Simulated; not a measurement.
# ScIr: single-point calculation

- system: ScIr (P4/mmm, 2 atoms in the cell)
- method: DFT r2SCAN, scalar-relativistic, plane waves, PAW, no spin polarisation

The structure derives from an entry of the Crystallography Open Database. It belongs to a series of runs on one base structure; here: strain +0.015 along x and y, +0.030 along z, atoms carried along. Figures and captions count atoms from 1; the log counts them from 0 in places.

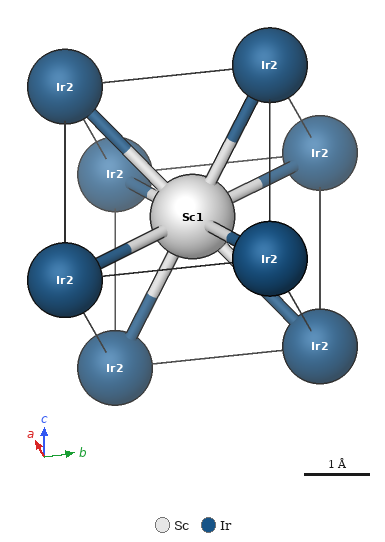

Fig. 1: The input geometry (ball-and-stick view of the cell of the calculation, seen at an oblique angle; atoms are numbered from 1 in the order of the input). An atom can appear more than once, as a periodic image. Near neighbours in the periodic cell (some may lie outside the picture): Sc has 8 Ir at 2.83 Å; Ir has 8 Sc at 2.83 Å.

## Results in brief

- outcome: converged
- space group (tolerance 0.01 Å): P4/mmm (123)
- electrons treated: 28
- free energy: −14091.5212 eV
- Fermi energy: 16.805 eV
- gap on the k-point mesh: none (metallic)
- pressure: −8.59 GPa
- largest force (length of the vector): under 0.001 eV/Å
- hardware: 1 thread of AMD EPYC (Zen 3), 32 GiB of memory available, shared host
- wall time: 26 s
- peak memory: 0.57 GiB

Spin–orbit coupling is left out, which matters for Ir. The cell is under a tension of 8.6 GPa at this level, so it is not at its equilibrium volume.

## The input
```yaml
crystal:
  lattice:
    - [3.25409, 0.0, 0.0]
    - [0.0, 3.25409, 0.0]
    - [0.0, 0.0, 3.30218]
  atoms:
    - { symbol: Sc, position: [0.5, 0.5, 0.5] }
    - { symbol: Ir, position: [0.0, 0.0, 0.0] }
basis:
  ecutwfc: 500
kpoints:
  mp_grid: { grid: [14, 14, 14] }
hamiltonian:
  xc: r2scan
scf:
  occupations: { method: gaussian, width: 0.15 }
output:
  forces: true
  stress: true
  eigenvalues: true
  write_density: true
  write_potential: true
  elf: true
  volumetric_format: npy
```

Command:
```bash
dft run input.yaml --threads 1 --pin off --max-ram 2560MiB --backend cpu --events-out ev --progress --plain --runs-dir out
```

## What the program printed
```
Engine: dft, x86_64-unknown-linux-gnu
Pseudopotentials: kind: paw
Pseudopotential: Sc, paw, valence charge 11, recommended cutoff 500 eV (meta_gga), Sc.paw
Pseudopotential: Ir, paw, valence charge 17, recommended cutoff 500 eV (meta_gga), Ir.paw
Functional definition: r2SCAN
  parameter k0 = 0.174
  parameter k1 = 0.065
  parameter a1 = 4.9479
  exchange = r2scan_x(k0 = k0, k1 = k1, a1 = a1)
  correlation = r2scan_c
Crystal: 2 atoms, lattice volume = 34.967 Å³
Basis set: ecut = 500 eV, 897 PW (Γ), exchange–correlation on 96×96×100 points (64 copies of the dense FFT grid, shifted against one another)
Bands: 18, of which v1, the nominal top of the filled ones, is band 14 counted from 1 (13 counted from 0)
Symmetry: 16 space group operations
Space group: P4/mmm (ITA 123), of the structure as read, at distance tolerance 3.3e-5 Å
k-points: 288 of 2744
Non-local potential: Sc, projectors of the file, l = 0: 3, l = 1: 2, l = 2: 3, l = 3: 1
Non-local potential: Ir, projectors of the file, l = 0: 3, l = 1: 2, l = 2: 2, l = 3: 1
PAW form: soft (Blöchl's): semilocal exchange-correlation on the pseudo side does not see the compensation charge
PAW frozen core: Sc, regenerated for the run's functional (the file was generated under x = pbe(κ = 0.804, μ = 0.2195149727645171), c = pbe(β = 0.06672455060314922))
PAW frozen core: Ir, regenerated for the run's functional (the file was generated under x = pbe(κ = 0.804, μ = 0.2195149727645171), c = pbe(β = 0.06672455060314922))
PAW one-centre angular grid: Sc, 590 points (default); XC on 160 Gauss nodes
PAW one-centre angular grid: Ir, 590 points (default); XC on 160 Gauss nodes
Initial density: superposition of atomic densities (neutral atoms: chi_scale 0, normalization atom), corrected by the library's trained network
Initial wavefunctions: pseudopotential atomic-orbital guess
Functional: x = r2scan, c = r2scan; τ floored in thin density (d = 2e-4 eV/Å³)
SCF iter   1: F=—  HF=-14091.492647 eV  |F-HF|=—  |Δ(HF+E_count)|=         —  Δρ=1.71e-2  dr2=1.62e-1  dr2_τ=5.42e-2  ethr=1.77e-3  ⟨swp⟩=4.0  Hψ=20561  notcnv=0
preconditioner: auto → none  [metal: Δε(μ)=0.006 eV  Ē_g=5.556 eV  σ=0.150 eV  W_gap=0.02  n_scr=6 (ndim 8)  ℏωp=21.8 eV  f_vac=0.000  D(μ)=0.81/eV (n_scr^D=6)  sad-step TF]
SCF iter   2: F=—  HF=-14091.519380 eV  |F-HF|=—  |Δ(HF+E_count)|=   2.67e-2  Δρ=6.38e-3  dr2=7.63e-3  dr2_τ=9.26e-3  ethr=5.79e-4  ⟨swp⟩=2.0  Hψ=8557  notcnv=0
SCF iter   3: F=—  HF=-14091.520565 eV  |F-HF|=—  |Δ(HF+E_count)|=   1.18e-3  Δρ=2.67e-3  dr2=8.19e-4  dr2_τ=2.70e-4  ethr=2.73e-5  ⟨swp⟩=3.0  Hψ=8863  notcnv=0
SCF iter   4: F=—  HF=-14091.521112 eV  |F-HF|=—  |Δ(HF+E_count)|=   5.47e-4  Δρ=1.44e-3  dr2=5.27e-4  dr2_τ=7.37e-5  ethr=2.93e-6  ⟨swp⟩=2.0  Hψ=6612  notcnv=0
SCF iter   5: F=—  HF=-14091.521154 eV  |F-HF|=—  |Δ(HF+E_count)|=   4.13e-5  Δρ=2.46e-4  dr2=6.95e-6  dr2_τ=1.61e-6  ethr=1.88e-6  ⟨swp⟩=2.3  Hψ=7032  notcnv=0
SCF iter   6: F=—  HF=-14091.521165 eV  |F-HF|=—  |Δ(HF+E_count)|=   1.16e-5  Δρ=1.71e-5  dr2=9.80e-8  dr2_τ=9.73e-9  ethr=3.57e-10  ⟨swp⟩=5.9  Hψ=32991  notcnv=0
SCF iter   7: F=-14091.521165 eV  HF=-14091.521165 eV  |F-HF|=1.85e-9  |Δ(HF+E_count)|=   1.80e-8  Δρ=2.78e-6  dr2=1.37e-9  dr2_τ=4.48e-10  ethr=3.50e-10  ⟨swp⟩=5.1  Hψ=28862  notcnv=0
SCF 1 converged in 7 iterations: F = -14091.521165 eV  dr2 = 1.37e-9
  greatest PAW one-centre occupation: 1.000 electrons in one spin orbital (limit 2), on the Ir atom at site 1 (counted from 0), in its partial waves of l = 1
```

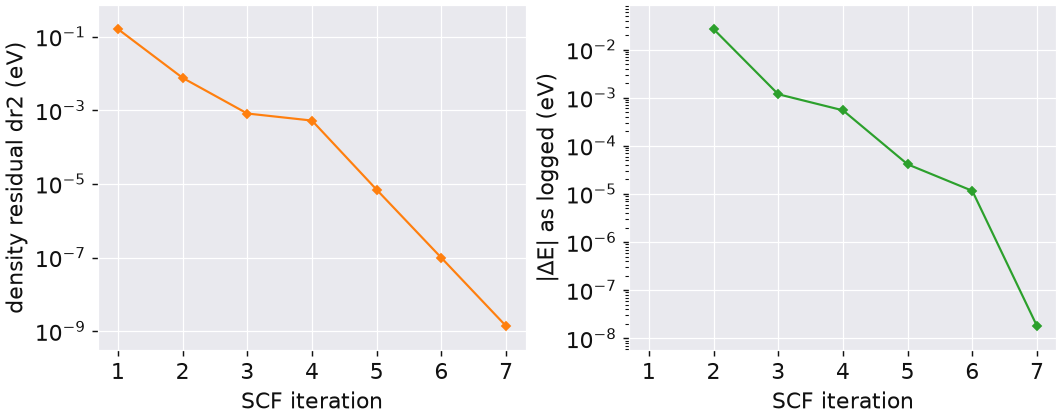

Fig. 2: Convergence of the self-consistent field: density residual dr2 and size of the energy change against the SCF iteration. The residual falls at every step.

```
SCF converged after 7 iterations
Free energy (F): -14091.521165 eV
Harris-Foulkes:  -14091.521165 eV  (|F-HF|=1.85e-9)
Internal energy: -14091.513410 eV  (E = F + TS)
E sigma→0 (E₀):  -14091.517288 eV
Entropy (-TS):   -0.007755 eV (-3.878 meV/atom)
Fermi energy:    16.805019 eV
--- Per-component energies (eV) ---
  E_band       = -334.434921
  E_kinetic    = 884.010419
  E_local      = -2110.430584  (includes V_loc(G=0)·N_el)
  E_nonlocal   = 154.687299
  E_hartree    = 771.909341
  E_xc         = -356.237077
  E_vxc        = -476.312919  (∫ρ·V_xc dr)
  E_paw        = -10213.285002  (= ΣΔE_a)
  E_vpaw       = -360.594302  (= ΣTr[D̂ρ^β])
  E_aug_tail   = -0.000011  (compensation charges beyond the density's cutoff)
  E_vtau       = 30.386128  (kinetic-family band-sum trace: ∫τ·v_τ [+ j·A + Jᵃ·Aᵃ] dr)
  E_ewald      = -3221.612410
  E_core_change = -0.555385  (= ΣΔE_core)
  E_smearing   = -0.007755  (= −TS)
  E_closure    = -0.000000  (closes the sum)
  Σ components = -14091.521165   (vs F -14091.521165, Δ=0.00e0)
--- Forces (eV/Å), atoms counted from 1 ---
  atom   1  Sc     0.00000000     0.00000000     0.00000000
  atom   2  Ir    -0.00000000    -0.00000000     0.00000000
  max |Σ_I F_I| component: 4.77e-29 eV/Å
--- Stress (GPa, compression-positive) ---
       -8.575146       0.000000       0.000000
        0.000000      -8.575146       0.000000
        0.000000       0.000000      -8.613304
  P = ⅓ Tr σ = -8.5879 GPa (-85.879 kbar)
--- Band table (eV; the first three rows and the last of 288) ---
  k-point 0: bands = ["-77.1545", "-34.7002", "-33.4005", "-33.4005", "-33.3921", "-12.2407", "-12.2371", "-12.2371", "8.7368", "12.0966", "12.1049", "14.9212", "14.9212", "15.0120", "19.1695", "19.3138", "21.1043", "21.1222"]
  k-point 1: bands = ["-77.1544", "-34.7007", "-33.4003", "-33.4003", "-33.3931", "-12.2523", "-12.2368", "-12.2368", "8.8340", "12.1432", "12.1597", "14.8991", "14.8991", "15.0333", "19.0825", "19.3290", "20.9017", "20.9017"]
  k-point 2: bands = ["-77.1542", "-34.7021", "-33.3996", "-33.3996", "-33.3960", "-12.2844", "-12.2357", "-12.2357", "9.1183", "12.2548", "12.3411", "14.8384", "14.8384", "15.0941", "18.8368", "19.3475", "20.4038", "20.4038"]
  k-point 287: bands = ["-77.1496", "-34.6390", "-33.4532", "-33.4532", "-33.4337", "-12.4338", "-12.4338", "-12.4058", "13.0538", "13.1144", "13.1144", "15.7980", "15.8572", "15.8572", "16.6420", "16.7304", "21.1099", "21.2208"]
```

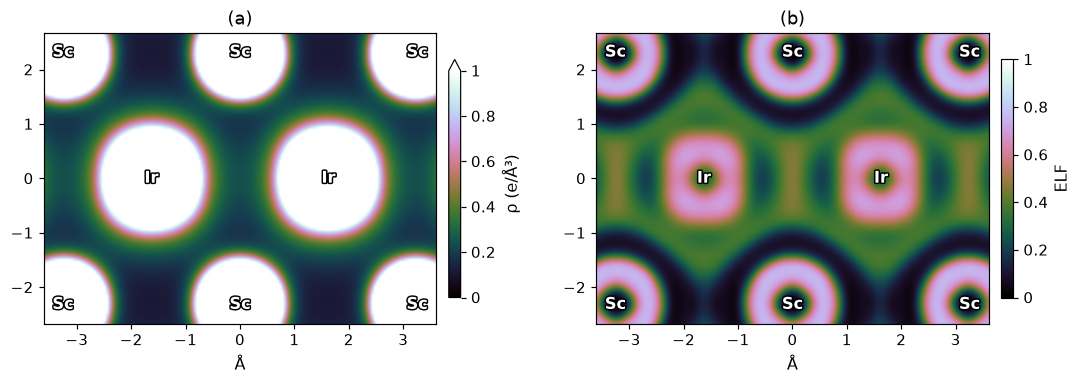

Fig. 3: (a) valence pseudo-density; (b) ELF on the (101̄) plane of the conventional cell. Atoms in the plane: Sc and Ir. Sc–Ir (2.83 Å): ρ at the midpoint is about 0.28 e/Å³, with its minimum of 0.23 e/Å³ about 1.2 Å from Sc; the ELF is about 0.30 at the midpoint (no localised pair between them). Away from the nuclei the density in this plane falls to 0.11 e/Å³ at its lowest. The strong features right at Sc and Ir lie inside the PAW spheres (semicore, d or f shells) and say nothing about bonding. In a PAW calculation such maps are meaningful between the atoms, not at the nuclei.
